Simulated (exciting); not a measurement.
LiLuO2, space group I4_1/amd, O K edge of atom 3, with 1 Li at 2.17 Å, 1 Lu at 2.17 Å, 1 Li at 2.17 Å, 1 Lu at 2.17 Å, 1 Lu at 2.23 Å and 1 Li at 2.75 Å (distorted octahedral, site symmetry 2mm); the tensor is averaged over the atoms equivalent by symmetry. Method: exciting, all-electron LAPW+lo, LDA, exchange and screened direct term (singlet BSE), 3×3×4 shifted k points, 42 conduction bands, |G+q| up to 3 bohr⁻¹, full RPA screening with nempty = 71, Lorentzian half width 0.45 eV.

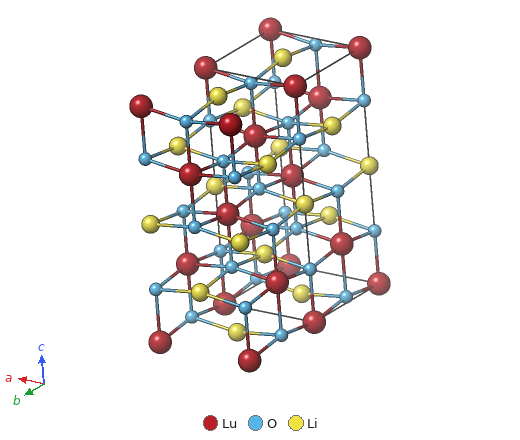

The structure (lutetium red, oxygen blue, lithium yellow). 1×2×1 conventional cells are drawn. Some periodic images of atoms are drawn too.

```xyz
8
Lattice="-2.1548 2.1548 4.9780 2.1548 -2.1548 4.9780 2.1548 2.1548 -4.9780" Properties=species:S:1:pos:R:3 pbc="T T T"
Lu    0.0000    2.1548    2.4890
Lu    0.0000    0.0000    0.0000
O     0.0000    2.1548    4.7180
O     0.0000    2.1548    0.2600
O     0.0000    0.0000    2.2290
O     0.0000    0.0000    7.7271
Li    0.0000    0.0000    4.9780
Li    2.1548    0.0000    2.4890
```

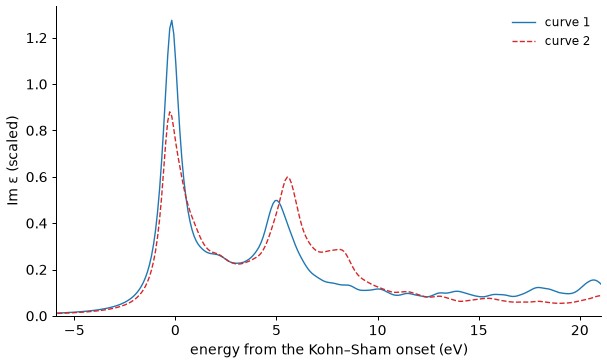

Energy from the Kohn–Sham onset, core level to the lowest empty state found on the meshes used; scaled to the maximum of the polarisation mean.

**Question.** The curves are the diagonal elements of Im ε for ε ∥ c and ⊥ c. Which is which?

Curve 1: ε ∥ c, maxima -0.2 eV (1.28) and 5.0 eV (0.50). Curve 2: ε ⊥ c, maxima -0.3 eV (0.88), 5.5 eV (0.60) and 8.1 eV (0.29). A K edge probes the empty p states along ε, which follow the bonds' lengths and directions.

Wall times in the study that this comes from, which may hold more runs than are used here (exciting, LDA, LAPW, LiLuO2, 8 atoms), all on 4 MPI ranks of Arm Neoverse V1, shared host:

| run | k-mesh | empty bands | runs | wall time |
| --- | --- | --- | --- | --- |
| SCF | 3×3×5 | – | 2 | 81 to 93 s each |
| core-level BSE | 3×3×4 | 42 | 1 | 44 min |

Each time is that of one step. Some steps read the files of earlier runs, which need not all be listed here.

[Banner, clock and machine lines of the logs are left out without a mark of their own.]

[Logs are printed without paths, hosts, clocks, repeated set-up lines and the standing remarks that a program may print on its own settings, such as how far it seeks lower states.]

[Hosts, paths, dates, database ids (printed as entryN), source tags and the programs' standing remarks are cut or masked in the printed files.]
